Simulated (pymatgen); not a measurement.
# Replacing Cs by K in Cs₂Se: what the powder lines tell

Cs₂Se in the orthorhombic space group Cmc2₁, a = 5.426 Å, b = 11.812 Å and c = 8.759 Å (computed by DFT). Kinematic patterns for Cr Kα radiation (2.2910 Å), with 20 %, 40 % and 50 % of the Cs atoms replaced at random by K. Each pattern is scaled to its strongest line.

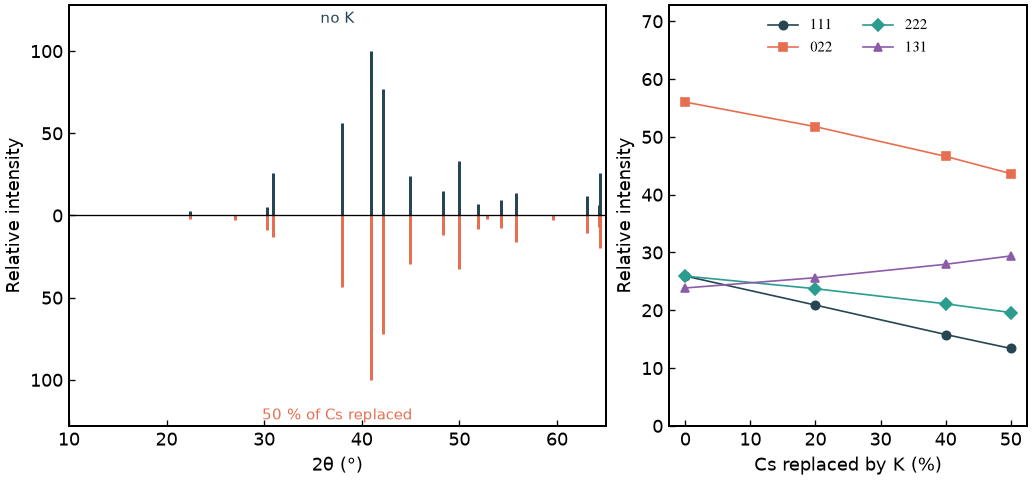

(111) at 30.93° changes most, from 26 % of the strongest line to 13 %. K has 19 electrons, Cs 55, so the site scatters X-rays less strongly, and lines in which it adds to or cancels the other atoms grow or fade. The cell was kept fixed, so the lines stay where they are; in a real solid solution the lattice constants would change too and shift them. The structure is taken as given: this run doesn't tell whether it is the form that the compound takes at room conditions.

What the underlying runs cost (pymatgen, X-ray powder pattern, Cs2Se): 3 runs, 1.5 s each, on 1 thread of Arm Neoverse V1, shared host.
